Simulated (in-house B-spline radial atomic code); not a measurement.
# Pu⁷²⁺: ionisation energy by several methods

How far do functionals differ on the ionisation energy of Pu⁷²⁺? Each run solves Pu⁷²⁺ and then the next ion ([Ar] 3d3).

Method: scalar-relativistic (X2C), several functionals, spin-polarised; spherical all-electron atom at the radial basis limit. Code: in-house B-spline radial atomic code version 1.

## Step 1: Starting point

```
element       : plutonium (Z = 94)
charge        : +72
electrons     : 22
configuration : [Ar] 3d4
nucleus       : Fermi, rms radius 5.895 fm
```

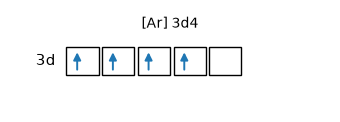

Outer shells as boxes.

Where spins are not typed, each open shell is filled with up spins first.

## Step 2: Hartree-Fock

Input settings:

```ini
Z = 94
electrons = 22.0
configuration = [Ar] 3d4
hamiltonian = x2c
method = hf
spin_polarised = True
nucleus = fermi
rms_radius = 5.8948
mass_number = 244
atomic_mass = 244.064204401
speed_of_light = 137.035999084
```

From the run's result record (rounded, not every field):

```text
status: converged
scf [iteration, energy, orbital gradient]:
  - [1, -23702.8778636, 15.4]
  - [2, -23775.2360487, 0.571]
  - [3, -23775.4434737, 0.267]
  - [4, -23775.4892181, 0.125]
  - [5, -23775.5021209, 0.00777]
  - [6, -23775.5021684, 4.29e-05]
  - [7, -23775.5021684, 7.78e-07]
energy [hartree]: {"total": -23775.5021684, "kinetic": 30592.3179953, "nuclear": -56775.191365, "coulomb": 2691.2430283, "exact_exchange": -283.871826999}
orbitals [hartree, bohr; first row names the columns]:
  - ["name", "occ", "eps", "<r>", "<r^2>", "<1/r>", "r_max"]
  - ["1s up", 1.0, -4714.508, 0.012261, 0.0002182, 148.25, 0.0067277]
  - ["1s down", 1.0, -4714.4739, 0.01226, 0.00021818, 148.26, 0.0067277]
  - ["2s up", 1.0, -1061.3938, 0.054116, 0.0035417, 35.795, 0.046355]
  - ["2s down", 1.0, -1059.694, 0.054039, 0.003531, 35.855, 0.04632]
  - ["2p up", 3.0, -918.21913, 0.050754, 0.0031711, 25.645, 0.039114]
  - ["2p down", 3.0, -916.35255, 0.050633, 0.0031545, 25.694, 0.03906]
  - ["3s up", 1.0, -405.66104, 0.13644, 0.021415, 13.217, 0.12916]
  - ["3s down", 1.0, -403.42873, 0.13672, 0.021496, 13.154, 0.12925]
  - ["3p up", 3.0, -364.38169, 0.13852, 0.022321, 10.495, 0.13045]
  - ["3p down", 3.0, -361.76175, 0.13896, 0.02245, 10.435, 0.1306]
  - ["3d up", 4.0, -331.70654, 0.12535, 0.018166, 9.4495, 0.10557]
sum_r [bohr^k]: {"-1": 649.1364, "1": 2.043832, "2": 0.2763721}
ionisation_energy [hartree]: 331.617247
```

Run time: 0.23 s. Hardware: 1 thread, shared host.

The run also solves the next ion with the same method; the record keeps the difference, ionisation_energy.

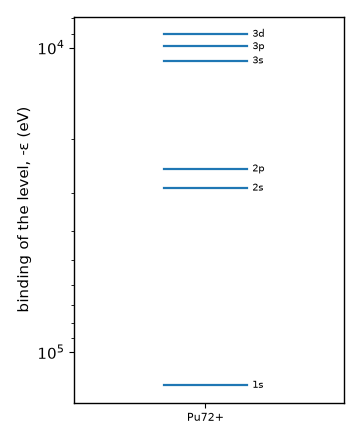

Orbital energies of this run on a logarithmic scale (up spins).

## Step 3: RPBE

Settings: those of step 2 with these lines changed.

```diff
@@ -4,3 +4,3 @@
 hamiltonian = x2c
-method = hf
+method = rpbe,pbe
 spin_polarised = True
```

From the record:

```text
status: converged
scf [iteration, energy, orbital gradient]:
  - [1, -23708.7114229, 15.3]
  - [2, -23780.6428631, 0.879]
  - [3, -23781.1284879, 0.398]
  - [4, -23781.2285153, 0.18]
  - [5, -23781.2541535, 0.0165]
  - [6, -23781.2543829, 3.87e-05]
  - [7, -23781.2543829, 6.98e-07]
energy [hartree]: {"total": -23781.2543829, "kinetic": 30617.8938042, "nuclear": -56800.8858016, "coulomb": 2694.9933472, "xc": -293.25573276}
orbitals [hartree, bohr; first row names the columns]:
  - ["name", "occ", "eps", "<r>"]
  - ["1s up", 1.0, -4681.2647, 0.012265]
  - ["1s down", 1.0, -4681.2575, 0.012265]
  - ["2s up", 1.0, -1048.7674, 0.054157]
  - ["2s down", 1.0, -1047.8121, 0.054114]
  - ["2p up", 3.0, -907.84969, 0.050765]
  - ["2p down", 3.0, -907.04065, 0.050713]
  - ["3s up", 1.0, -400.07389, 0.13648]
  - ["3s down", 1.0, -398.86831, 0.13667]
  - ["3p up", 3.0, -359.98018, 0.13858]
  - ["3p down", 3.0, -358.80172, 0.13882]
  - ["3d up", 4.0, -328.1054, 0.12532]
sum_r [bohr^k]: {"-1": 649.5111, "1": 2.043839, "2": 0.2764098}
ionisation_energy [hartree]: 331.458635
```

Run time: 0.15 s. Hardware: 1 thread, shared host.

## Step 4: exchange-only LDA

Settings: those of step 3 with these lines changed.

```diff
@@ -4,3 +4,3 @@
 hamiltonian = x2c
-method = rpbe,pbe
+method = lda,
 spin_polarised = True
```

From the record:

```text
status: converged
scf [iteration, energy, orbital gradient]:
  - [1, -23687.2494041, 15.2]
  - [2, -23758.5785908, 0.893]
  - [3, -23759.0812149, 0.403]
  - [4, -23759.1843006, 0.182]
  - [5, -23759.2105744, 0.017]
  - [6, -23759.2108189, 4.56e-05]
  - [7, -23759.2108189, 5.88e-07]
energy [hartree]: {"total": -23759.2108189, "kinetic": 30571.1863069, "nuclear": -56753.4139158, "coulomb": 2694.05331775, "xc": -271.036527714}
orbitals [hartree, bohr; first row names the columns]:
  - ["name", "occ", "eps", "<r>"]
  - ["1s up", 1.0, -4676.8494, 0.012278]
  - ["1s down", 1.0, -4676.8209, 0.012277]
  - ["2s up", 1.0, -1047.8225, 0.054203]
  - ["2s down", 1.0, -1046.8251, 0.054167]
  - ["2p up", 3.0, -907.54107, 0.050778]
  - ["2p down", 3.0, -906.67956, 0.050733]
  - ["3s up", 1.0, -399.6261, 0.13659]
  - ["3s down", 1.0, -398.39018, 0.13675]
  - ["3p up", 3.0, -359.72877, 0.13862]
  - ["3p down", 3.0, -358.52535, 0.13884]
  - ["3d up", 4.0, -327.93613, 0.12532]
sum_r [bohr^k]: {"-1": 648.8674, "1": 2.044439, "2": 0.2765746}
ionisation_energy [hartree]: 331.292668
```

Run time: 0.14 s. Hardware: 1 thread, shared host.

## Step 5: The ladder

| method | rung | total energy (hartree) | ΔSCF (eV) | −ε highest (eV) | ΔSCF less tabulated (eV) |
| --- | --- | --- | --- | --- | --- |
| exchange-only LDA | LDA | -23759.2108 | 9014.93 | 8923.60 (3d up) | -115.07 |
| RPBE | GGA | -23781.2544 | 9019.45 | 8928.20 (3d up) | -110.55 |
| Hartree-Fock | Hartree-Fock | -23775.5022 | 9023.76 | 9026.19 (3d up) | -106.24 |

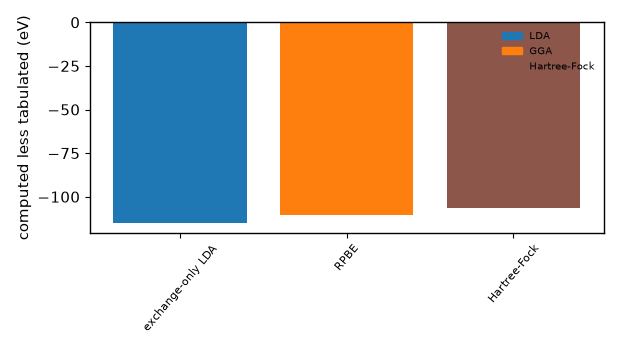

Error of each method against the tabulated value; one colour a rung.

**Reading.** The tabulated ionisation energy is 9130 ± 70 eV (tabulated theoretical; NIST Atomic Spectra Database). Hartree-Fock comes nearest (-106.24 eV) and exchange-only LDA is farthest (-115.07 eV, 1.3 %). All methods miss on the same side by much the same amount, which points to something that they share. Relativistic terms that these runs lack, spin-orbit coupling above all, can be far larger than the gaps between close methods, so the nearest may be so by luck. Spin-orbit coupling is left out. Open shells are averaged (over orientations, and over spins where the run is restricted), while tables refer to the lowest levels.

Members of this set that are not shown: 4 used exact exchange with fractional occupations of an open shell, which is unsound here.

Cost against accuracy (CPU time on one thread of a shared host; * marks runs that also wrote radial tables):

| method | CPU time | miss (eV) |
| --- | --- | --- |
| exchange-only LDA | 0.14 s | -115.07 |
| RPBE | 0.15 s | -110.55 |
| Hartree-Fock | 0.23 s | -106.24 |
